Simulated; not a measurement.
## ThS2 (Pnma): the host for defect calculations

Aim: the runs on the perfect crystal ThS2 (Pnma) that a defect calculation needs first.

Calculated with an electronic-structure code; plane-wave PAW DFT, r2SCAN; relaxation of the defect-free supercell from random displacements, a test of the host's stability.

**1. The starting structure**

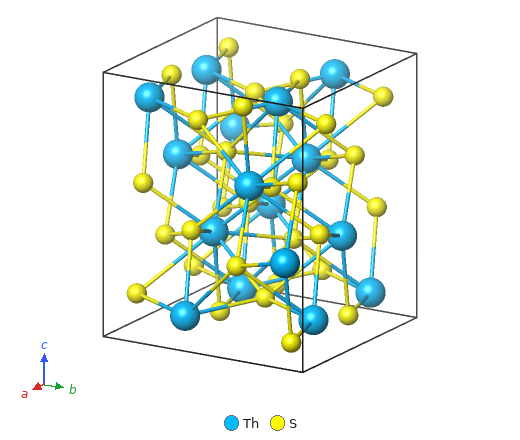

Start, viewed slightly off an axis; thorium blue, sulfur yellow.

The cell holds 48 atoms: 16 Th and 32 S. Its edges and angles: a = 14.578 Å, b = 11.289 Å, c = 8.646 Å, α = 90.0°, β = 90.0°, γ = 49.8°.

**2. Defect free supercell relaxed from displaced atoms**

The input displaces the atoms at random before the relaxation, so that it can leave a symmetric saddle if there is one.

File pristine.rattled/input.yaml:

```yaml
crystal:
  lattice:
    - [14.5775331641, 0.0, 0.0]
    - [7.2887665821, 8.6202100666, 0.0]
    - [0.0, 0.0, 8.6459687764]
  atoms:
    - { symbol: Th, position: [0.1875534898, 0.375, 0.3836062397] }
    - { symbol: Th, position: [0.4375534898, 0.875, 0.3836062397] }
    - { symbol: Th, position: [0.0624465102, 0.125, 0.6163937603] }
    - { symbol: Th, position: [0.3124465102, 0.625, 0.6163937603] }
    - { symbol: Th, position: [0.1875534898, 0.875, 0.1163937603] }
    - { symbol: Th, position: [0.4375534898, 0.375, 0.1163937603] }
    - { symbol: Th, position: [0.0624465102, 0.625, 0.8836062397] }
    - { symbol: Th, position: [0.3124465102, 0.125, 0.8836062397] }
    - { symbol: S, position: [0.1322297794, 0.875, 0.4288029521] }
    - { symbol: S, position: [0.3822297794, 0.375, 0.4288029521] }
    - { symbol: S, position: [0.1177702206, 0.625, 0.5711970479] }
    - { symbol: S, position: [0.3677702206, 0.125, 0.5711970479] }
    - { symbol: S, position: [0.1322297794, 0.375, 0.0711970479] }
    - { symbol: S, position: [0.3822297794, 0.875, 0.0711970479] }
    - { symbol: S, position: [0.1177702206, 0.125, 0.9288029521] }
    - { symbol: S, position: [0.3677702206, 0.625, 0.9288029521] }
    - { symbol: S, position: [0.0761588712, 0.875, 0.8352840092] }
    - { symbol: S, position: [0.3261588712, 0.375, 0.8352840092] }
    - { symbol: S, position: [0.1738411288, 0.625, 0.1647159908] }
    - { symbol: S, position: [0.4238411288, 0.125, 0.1647159908] }
    - { symbol: S, position: [0.0761588712, 0.375, 0.6647159908] }
    - { symbol: S, position: [0.3261588712, 0.875, 0.6647159908] }
    - { symbol: S, position: [0.1738411288, 0.125, 0.3352840092] }
    - { symbol: S, position: [0.4238411288, 0.625, 0.3352840092] }
    - { symbol: Th, position: [0.6875534898, 0.375, 0.3836062397] }
    - { symbol: Th, position: [0.9375534898, 0.875, 0.3836062397] }
    - { symbol: Th, position: [0.5624465102, 0.125, 0.6163937603] }
    - { symbol: Th, position: [0.8124465102, 0.625, 0.6163937603] }
    - { symbol: Th, position: [0.6875534898, 0.875, 0.1163937603] }
    - { symbol: Th, position: [0.9375534898, 0.375, 0.1163937603] }
    - { symbol: Th, position: [0.5624465102, 0.625, 0.8836062397] }
    - { symbol: Th, position: [0.8124465102, 0.125, 0.8836062397] }
    - { symbol: S, position: [0.6322297794, 0.875, 0.4288029521] }
    - { symbol: S, position: [0.8822297794, 0.375, 0.4288029521] }
    - { symbol: S, position: [0.6177702206, 0.625, 0.5711970479] }
    - { symbol: S, position: [0.8677702206, 0.125, 0.5711970479] }
    - { symbol: S, position: [0.6322297794, 0.375, 0.0711970479] }
    - { symbol: S, position: [0.8822297794, 0.875, 0.0711970479] }
    - { symbol: S, position: [0.6177702206, 0.125, 0.9288029521] }
    - { symbol: S, position: [0.8677702206, 0.625, 0.9288029521] }
    - { symbol: S, position: [0.5761588712, 0.875, 0.8352840092] }
    - { symbol: S, position: [0.8261588712, 0.375, 0.8352840092] }
    - { symbol: S, position: [0.6738411288, 0.625, 0.1647159908] }
    - { symbol: S, position: [0.9238411288, 0.125, 0.1647159908] }
    - { symbol: S, position: [0.5761588712, 0.375, 0.6647159908] }
    - { symbol: S, position: [0.8261588712, 0.875, 0.6647159908] }
    - { symbol: S, position: [0.6738411288, 0.125, 0.3352840092] }
    - { symbol: S, position: [0.9238411288, 0.625, 0.3352840092] }
basis:
  ecutwfc: 500
  xc_grid: 2
hamiltonian:
  xc: r2scan
kpoints:
  mp_grid: { grid: [1, 1, 1], shift: [0.25, 0.25, 0.25] }
scf:
  occupations: { method: fermi_dirac, width: 0.01 }
  max_iter: 80
output:
  forces: true
relax:
  f_tol: 0.01
  max_steps: 120
  random_displacement: { amplitude: 0.08, seed: 9861 }
checkpoint:
  write: "../pristine.rattled.run"
  compress: false
  write_wavefunctions: false
  write_every: 100000
```

Command:

```sh
dft run input.yaml --threads 4 --pin off --max-ram 7536MiB --backend cpu --events-out ev --progress --plain --runs-dir out
```

Numbers of over 12 decimals in the logs are rounded to 6 here.

What it wrote:

```text
[... repeated set-up lines and file paths are left out, and long positions are rounded to six places ...]
Engine: dft, aarch64-unknown-linux-gnu
Pseudopotentials: kind: paw
Pseudopotential: Th, paw, valence charge 12, recommended cutoff 500 eV (meta_gga), Th.paw
Pseudopotential: S, paw, valence charge 6, recommended cutoff 500 eV (meta_gga), S.paw
Functional definition: r2SCAN
  parameter k0 = 0.174
  parameter k1 = 0.065
  parameter a1 = 4.9479
  exchange = r2scan_x(k0 = k0, k1 = k1, a1 = a1)
  correlation = r2scan_c
Crystal: 48 atoms, lattice volume = 1086.465 Å³
Basis set: ecut = 500 eV, 27607 PW (Γ), exchange–correlation on 216×180×128 points (8 copies of the dense FFT grid, shifted against one another)
Bands: 240, of which v1, the nominal top of the filled ones, is band 192 counted from 1 (191 counted from 0)
Symmetry: 1 space group operations
k-points: 1
Non-local potential: Th, projectors of the file, l = 0: 3, l = 1: 2, l = 2: 2, l = 3: 3
Non-local potential: S, projectors of the file, l = 0: 2, l = 1: 2, l = 2: 2
PAW form: soft (Blöchl's): semilocal exchange-correlation on the pseudo side does not see the compensation charge
PAW frozen core: Th, regenerated for the run's functional (the file was generated under x = pbe(κ = 0.804, μ = 0.219515), c = pbe(β = 0.066725))
PAW frozen core: S, regenerated for the run's functional (the file was generated under x = pbe(κ = 0.804, μ = 0.219515), c = pbe(β = 0.066725))
PAW one-centre angular grid: Th, 974 points (default); XC on 160 Gauss nodes
PAW one-centre angular grid: S, 302 points (default); XC on 160 Gauss nodes
Initial density: superposition of atomic densities (neutral atoms: chi_scale 0, normalization atom), corrected by the library's trained network
Initial wavefunctions: pseudopotential atomic-orbital guess
Functional: x = r2scan, c = r2scan; τ floored in thin density (d = 2e-4 eV/Å³)
SCF iter   1: F=—  HF=-241006.963387 eV  |F-HF|=—  |Δ(HF+E_count)|=         —  Δρ=1.06e-2  dr2=1.99e0  dr2_τ=4.12e-1  ethr=1.77e-3  ⟨swp⟩=8.0  Hψ=1045  notcnv=0  defer=20
preconditioner: auto → Resta (q_TF=auto, 2.294 Å⁻¹)  ε∞=4.4  [insulator: Δε(μ)=2.005 eV  Ē_g=11.419 eV  σ=0.010 eV  W_gap=1.00  n_scr=212 (ndim 8)  ℏωp=21.1 eV  f_vac=0.000  D(μ)=0.00/eV (n_scr^D=0)  ε∞_Penn≈4.4]
SCF iter   2: F=—  HF=-241007.930321 eV  |F-HF|=—  |Δ(HF+E_count)|=   9.67e-1  Δρ=5.01e-3  dr2=2.21e-1  dr2_τ=3.21e-2  ethr=5.18e-4  ⟨swp⟩=4.0  Hψ=464  notcnv=0  defer=44
SCF iter   3: F=—  HF=-241007.988929 eV  |F-HF|=—  |Δ(HF+E_count)|=   5.86e-2  Δρ=1.86e-3  dr2=1.69e-2  dr2_τ=9.45e-4  ethr=5.74e-5  ⟨swp⟩=6.0  Hψ=401  notcnv=0  defer=26
automatic band count: iteration 3 solves 222 bands in place of 240: the levels show a gap, and the empty bands left out lie too high to hold charge; the band table lists the bands solved (type scf.n_extra_bands for more)
SCF iter   4: F=—  HF=-241008.002923 eV  |F-HF|=—  |Δ(HF+E_count)|=   1.40e-2  Δρ=2.88e-4  dr2=1.39e-3  dr2_τ=7.40e-5  ethr=4.40e-6  ⟨swp⟩=4.0  Hψ=386  notcnv=0  defer=26
SCF iter   5: F=—  HF=-241008.002841 eV  |F-HF|=—  |Δ(HF+E_count)|=   8.23e-5  Δρ=7.27e-5  dr2=7.41e-5  dr2_τ=3.65e-6  ethr=3.63e-7  ⟨swp⟩=2.0  Hψ=322  notcnv=0  defer=26
SCF iter   6: F=—  HF=-241008.002881 eV  |F-HF|=—  |Δ(HF+E_count)|=   4.02e-5  Δρ=2.44e-5  dr2=1.69e-5  dr2_τ=9.53e-7  ethr=1.93e-8  ⟨swp⟩=2.0  Hψ=372  notcnv=0  defer=26
SCF iter   7: F=-241008.002879 eV  HF=-241008.002879 eV  |F-HF|=2.33e-10  |Δ(HF+E_count)|=   1.73e-6  Δρ=7.57e-6  dr2=6.81e-7  dr2_τ=2.27e-8  ethr=6.51e-10  ⟨swp⟩=3.0  Hψ=902  notcnv=0
SCF 1 converged in 7 iterations: F = -241008.002879 eV  dr2 = 6.81e-7
  greatest PAW one-centre occupation: 0.973 electrons in one spin orbital (limit 2), on the Th atom at site 0 (counted from 0), in its partial waves of l = 0
relax step   1: F+E_penalty+E_count = -241008.00287906 eV  Δ(F+E_penalty+E_count) = +0.000e0 eV  max|allowed force component| = 1.234e0 eV/Å  Δτ_max = 0.0000 Å  (7 SCF iters, dr2 threshold 2.50e-6 eV, accepted)
[... the SCF cycles and remarks between the steps are left out from here to the last step ...]
relax step   2: F+E_penalty+E_count = -241008.53911822 eV  Δ(F+E_penalty+E_count) = -5.362e-1 eV  max|allowed force component| = 1.211e0 eV/Å  Δτ_max = 0.1949 Å  (6 SCF iters, dr2 threshold 9.51e-5 eV, accepted)
relax step   3: F+E_penalty+E_count = -241009.18213809 eV  Δ(F+E_penalty+E_count) = -6.430e-1 eV  max|allowed force component| = 5.508e-2 eV/Å  Δτ_max = 0.1086 Å  (6 SCF iters, dr2 threshold 9.17e-5 eV, accepted)
relax step   4: F+E_penalty+E_count = -241009.18213913 eV  Δ(F+E_penalty+E_count) = -1.044e-6 eV  max|allowed force component| = 5.504e-2 eV/Å  Δτ_max = 0.0000 Å  (3 SCF iters, accepted)
relax step   5: F+E_penalty+E_count = -241009.17061848 eV  Δ(F+E_penalty+E_count) = +1.152e-2 eV  max|allowed force component| = 1.280e-1 eV/Å  Δτ_max = 0.0346 Å  (6 SCF iters, dr2 threshold 1.89e-7 eV, rejected (line search))
relax step   6: F+E_penalty+E_count = -241009.18535105 eV  Δ(F+E_penalty+E_count) = -3.212e-3 eV  max|allowed force component| = 1.506e-2 eV/Å  Δτ_max = 0.0114 Å  (6 SCF iters, accepted)
relax step   7: F+E_penalty+E_count = -241009.18214680 eV  Δ(F+E_penalty+E_count) = +3.204e-3 eV  max|allowed force component| = 4.868e-2 eV/Å  Δτ_max = 0.0177 Å  (6 SCF iters, rejected (line search))
SCF iter   1: F=—  HF=-241009.171462 eV  |F-HF|=—  |Δ(HF+E_count)|=         —  Δρ=6.69e-4  dr2=5.48e-3  dr2_τ=1.09e-2  ethr=1.44e-5  ⟨swp⟩=6.0  Hψ=474  notcnv=0  defer=24
automatic band count: iteration 1 solves 222 bands in place of 240: the levels show a gap, and the empty bands left out lie too high to hold charge; the band table lists the bands solved (type scf.n_extra_bands for more)
SCF iter   2: F=—  HF=-241009.185985 eV  |F-HF|=—  |Δ(HF+E_count)|=   1.45e-2  Δρ=3.22e-4  dr2=9.19e-4  dr2_τ=3.97e-5  ethr=1.43e-6  ⟨swp⟩=2.0  Hψ=454  notcnv=0  defer=24
SCF iter   3: F=—  HF=-241009.185907 eV  |F-HF|=—  |Δ(HF+E_count)|=   7.87e-5  Δρ=7.69e-5  dr2=4.67e-5  dr2_τ=2.69e-6  ethr=2.39e-7  ⟨swp⟩=2.0  Hψ=294  notcnv=0  defer=24
SCF iter   4: F=—  HF=-241009.185822 eV  |F-HF|=—  |Δ(HF+E_count)|=   8.46e-5  Δρ=1.64e-5  dr2=2.83e-6  dr2_τ=1.51e-7  ethr=1.22e-8  ⟨swp⟩=2.0  Hψ=344  notcnv=0  defer=24
SCF iter   5: F=—  HF=-241009.185824 eV  |F-HF|=—  |Δ(HF+E_count)|=   1.80e-6  Δρ=3.89e-6  dr2=2.71e-7  dr2_τ=2.56e-8  ethr=7.37e-10  ⟨swp⟩=2.0  Hψ=374  notcnv=0  defer=24
SCF iter   6: F=-241009.185824 eV  HF=-241009.185824 eV  |F-HF|=7.28e-10  |Δ(HF+E_count)|=   2.75e-8  Δρ=1.22e-6  dr2=1.99e-8  dr2_τ=1.26e-9  ethr=2.60e-11  ⟨swp⟩=4.0  Hψ=802  notcnv=0
SCF 8 converged in 6 iterations: F = -241009.185824 eV  dr2 = 1.99e-8
relax step   8: F+E_penalty+E_count = -241009.18582381 eV  Δ(F+E_penalty+E_count) = -4.728e-4 eV  max|allowed force component| = 4.700e-3 eV/Å  Δτ_max = 0.0059 Å  (6 SCF iters, accepted)
iter 1 solved again at ethr=5.19e-12 eV; its pass at ethr=3.10e-3 eV (dr2=1.99e-8 eV) is discarded
SCF iter   1: F=—  HF=-241009.185824 eV  |F-HF|=—  |Δ(HF+E_count)|=         —  Δρ=1.22e-6  dr2=1.99e-8  dr2_τ=1.26e-9  ethr=5.19e-12  ⟨swp⟩=1.0  Hψ=762  notcnv=0  defer=42
SCF iter   2: F=-241009.185824 eV  HF=-241009.185824 eV  |F-HF|=3.55e-9  |Δ(HF+E_count)|=   4.39e-9  Δρ=7.03e-7  dr2=4.05e-9  dr2_τ=2.14e-10  ethr=5.18e-12  ⟨swp⟩=3.0  Hψ=532  notcnv=0
SCF 9 converged in 2 iterations: F = -241009.185824 eV  dr2 = 4.05e-9
SCF converged after 2 iterations
Free energy (F): -241009.185824 eV
Harris-Foulkes:  -241009.185824 eV  (|F-HF|=3.55e-9)
Internal energy: -241009.185824 eV  (E = F + TS)
E sigma→0 (E₀):  -241009.185824 eV
Fermi energy:    11.341735 eV
--- Per-component energies (eV) ---
  E_band       = -167.799953
  E_kinetic    = 7058.159208
  E_local      = -8358.530818  (includes V_loc(G=0)·N_el)
  E_nonlocal   = 3399.571589
  E_hartree    = 2235.584643
  E_xc         = -8937.925322
  E_vxc        = -6185.953463  (∫ρ·V_xc dr)
  E_paw        = -212704.693331  (= ΣΔE_a)
  E_vpaw       = -844.338189  (= ΣTr[D̂ρ^β])
  E_aug_tail   = 0.000029  (compensation charges beyond the density's cutoff)
  E_vtau       = 292.122374  (kinetic-family band-sum trace: ∫τ·v_τ [+ j·A + Jᵃ·Aᵃ] dr)
  E_ewald      = -23700.204073
  E_core_change = -1.147748  (= ΣΔE_core)
  E_smearing   = -0.000000  (= −TS)
  E_closure    = -0.000000  (closes the sum)
  Σ components = -241009.185824   (vs F -241009.185824, Δ=0.00e0)
--- Forces (eV/Å), atoms counted from 1 ---
  atom   1  Th     0.00113433    -0.00295581    -0.00377387
  atom   2  Th     0.00193402     0.00150657    -0.00323781
  atom   3  Th     0.00090750    -0.00372338    -0.00012384
  atom   4  Th    -0.00051814     0.00081348     0.00119206
  atom   5  Th    -0.00259257    -0.00004253     0.00012693
  atom   6  Th    -0.00112736     0.00336776     0.00116590
  atom   7  Th     0.00070896    -0.00444985     0.00109385
  atom   8  Th     0.00392545     0.00211789     0.00264614
  atom   9  S      0.00252371    -0.00027333     0.00054729
  atom  10  S      0.00188998    -0.00053309    -0.00136566
  atom  11  S     -0.00110029     0.00197069     0.00143141
  atom  12  S     -0.00148548    -0.00016313     0.00045502
  atom  13  S     -0.00058353     0.00034754     0.00187332
  atom  14  S     -0.00168157    -0.00102596    -0.00009158
  atom  15  S     -0.00061579     0.00071078     0.00044111
  atom  16  S     -0.00047925     0.00036874    -0.00059937
  atom  17  S     -0.00271208    -0.00012875    -0.00071424
  atom  18  S      0.00047814     0.00069620    -0.00201217
  atom  19  S      0.00070713    -0.00042213     0.00013027
  atom  20  S     -0.00002711    -0.00053351     0.00255104
  atom  21  S      0.00012237     0.00201888    -0.00053843
  atom  22  S      0.00026433    -0.00263697    -0.00142799
  atom  23  S     -0.00187599     0.00206761     0.00069265
  atom  24  S      0.00112350    -0.00240986     0.00075098
  atom  25  Th    -0.00086940     0.00213887    -0.00238267
  atom  26  Th     0.00231967    -0.00232441    -0.00217859
  atom  27  Th    -0.00370834     0.00060875     0.00251511
  atom  28  Th    -0.00138603     0.00011955     0.00336876
  atom  29  Th     0.00083615    -0.00175469     0.00102059
  atom  30  Th     0.00181811     0.00014403    -0.00081435
  atom  31  Th     0.00271559     0.00026782     0.00265872
  atom  32  Th    -0.00013336     0.00276281    -0.00266400
  atom  33  S      0.00219772    -0.00133616    -0.00133935
  atom  34  S      0.00036715    -0.00098495    -0.00003100
  atom  35  S     -0.00138864     0.00078180     0.00109620
  atom  36  S     -0.00077614     0.00127966     0.00057090
  atom  37  S      0.00097050    -0.00227079    -0.00063728
  atom  38  S      0.00076026     0.00188456     0.00075919
  atom  39  S      0.00073618    -0.00081025    -0.00104102
  atom  40  S     -0.00090423     0.00090980    -0.00153603
  atom  41  S     -0.00073965     0.00059055    -0.00182145
  atom  42  S     -0.00228906     0.00000015     0.00004140
  atom  43  S     -0.00132511    -0.00050804     0.00183870
  atom  44  S      0.00037105     0.00243490     0.00037800
  atom  45  S      0.00023030    -0.00469253     0.00053131
  atom  46  S      0.00200896     0.00156132     0.00067733
  atom  47  S     -0.00198560    -0.00019582    -0.00246981
  atom  48  S     -0.00164728     0.00322698     0.00047874
  max |Σ_I F_I| component: 9.01e-4 eV/Å
--- Relaxed structure (8 steps of the walk, 6 accepted, 0 SCFs on fresh bases) ---
  F+E_penalty+E_count = -241009.18582381 eV   max|allowed force component| = 4.700e-3 eV/Å
  atoms:
    - { symbol: Th, position: [0.188448, 0.373278, 0.384759] }
    - { symbol: Th, position: [0.438451, 0.873278, 0.384835] }
    - { symbol: Th, position: [0.060690, 0.128304, 0.614999] }
    - { symbol: Th, position: [0.310748, 0.628282, 0.614913] }
    - { symbol: Th, position: [0.188253, 0.874324, 0.115793] }
    - { symbol: Th, position: [0.438091, 0.374343, 0.115505] }
    - { symbol: Th, position: [0.061188, 0.627107, 0.884126] }
    - { symbol: Th, position: [0.311119, 0.127039, 0.883858] }
    - { symbol: S, position: [0.131153, 0.877187, 0.426748] }
    - { symbol: S, position: [0.381253, 0.377169, 0.426589] }
    - { symbol: S, position: [0.117993, 0.624337, 0.573059] }
    - { symbol: S, position: [0.368090, 0.124399, 0.572933] }
    - { symbol: S, position: [0.131862, 0.376425, 0.072893] }
    - { symbol: S, position: [0.381910, 0.876510, 0.072932] }
    - { symbol: S, position: [0.117487, 0.124877, 0.926790] }
    - { symbol: S, position: [0.367447, 0.624998, 0.926741] }
    - { symbol: S, position: [0.075445, 0.874970, 0.836109] }
    - { symbol: S, position: [0.325396, 0.374994, 0.835972] }
    - { symbol: S, position: [0.173836, 0.626533, 0.163724] }
    - { symbol: S, position: [0.423890, 0.126534, 0.163469] }
    - { symbol: S, position: [0.074539, 0.376225, 0.664014] }
    - { symbol: S, position: [0.324395, 0.876595, 0.664109] }
    - { symbol: S, position: [0.174937, 0.124877, 0.335693] }
    - { symbol: S, position: [0.424679, 0.625313, 0.335657] }
    - { symbol: Th, position: [0.688468, 0.373249, 0.384818] }
    - { symbol: Th, position: [0.938416, 0.873270, 0.384811] }
    - { symbol: Th, position: [0.560871, 0.128269, 0.614791] }
    - { symbol: Th, position: [0.810856, 0.628230, 0.614783] }
    - { symbol: Th, position: [0.687990, 0.874390, 0.115360] }
    - { symbol: Th, position: [0.938121, 0.374370, 0.115580] }
    - { symbol: Th, position: [0.561141, 0.627064, 0.883935] }
    - { symbol: Th, position: [0.811291, 0.127010, 0.884349] }
    - { symbol: S, position: [0.631291, 0.877152, 0.426503] }
    - { symbol: S, position: [0.881270, 0.377083, 0.426609] }
    - { symbol: S, position: [0.618069, 0.624358, 0.572957] }
    - { symbol: S, position: [0.867915, 0.124357, 0.573182] }
    - { symbol: S, position: [0.631752, 0.376603, 0.073009] }
    - { symbol: S, position: [0.881763, 0.876423, 0.073017] }
    - { symbol: S, position: [0.617503, 0.125010, 0.926614] }
    - { symbol: S, position: [0.867530, 0.624884, 0.926640] }
    - { symbol: S, position: [0.575451, 0.874928, 0.835848] }
    - { symbol: S, position: [0.825505, 0.374855, 0.835973] }
    - { symbol: S, position: [0.673939, 0.626455, 0.163523] }
    - { symbol: S, position: [0.923893, 0.126390, 0.163809] }
    - { symbol: S, position: [0.574219, 0.376827, 0.663966] }
    - { symbol: S, position: [0.824423, 0.876331, 0.663951] }
    - { symbol: S, position: [0.674874, 0.125138, 0.335725] }
    - { symbol: S, position: [0.925021, 0.624777, 0.335646] }
```

Run time: 4.7 min. Hardware: 4 threads of Arm Neoverse N1, shared host; peak memory 2.4 GiB; 18 min of CPU time.

Step by step:

```tsv
step	energy less that of the first step (eV)	largest force component (eV/Å)
1	0.0000	1.2338
2	-0.5362	1.2113
3	-1.1793	0.0551
4	-1.1793	0.0550
5	-1.1677	0.1280
6	-1.1825	0.0151
7	-1.1793	0.0487
8	-1.1829	0.0047
```

Relaxation steps 5, 7 were tried and not accepted.

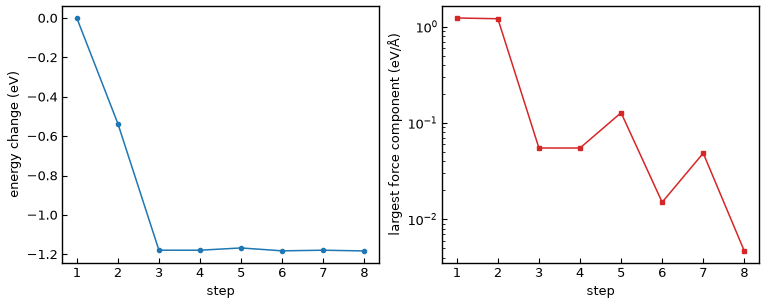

Energy and largest force along the relaxation.

The atoms that moved most (Å, from the sites as typed, ahead of the random displacement, the mean shift of all atoms taken out):

```tsv
atom	dx	dy	dz	length
Th27	0.001	0.022	-0.012	0.025
Th28	0.000	0.021	-0.012	0.025
Th4	-0.001	0.022	-0.011	0.025
Th3	-0.002	0.022	-0.011	0.025
Th25	0.000	-0.021	0.012	0.025
Th2	0.000	-0.021	0.012	0.024
Th26	0.000	-0.021	0.012	0.024
Th1	0.000	-0.021	0.011	0.024
```

The relaxation ends 25 meV an atom lower than the displaced start, with a largest force component of 0.0047 eV/Å.

**3. Summary of results**

```
symmetric supercell less the displaced and relaxed one : 0.000 eV
```

In words: The energy fell by 1.183 eV from the randomly displaced start; against the sites as typed, Th27 ends farthest off, by 0.03 Å, once the mean shift is taken out. The displaced cell ends within 0.01 eV of the symmetric one, so no lower structure shows in this supercell. All at zero temperature.

[Logs are printed without paths, hosts, clocks, repeated set-up lines and the standing remarks that a program may print on its own settings, such as how far it seeks lower states.]

[Hosts, paths, dates, database ids (printed as entryN), source tags and the programs' standing remarks are cut or masked in the printed files.]

[Runs of the host that timed out are not shown.]

[For some hosts the program warned that the k-mesh of the response run may be too coarse for force constants and the static dielectric constant; such warnings are not always shown.]
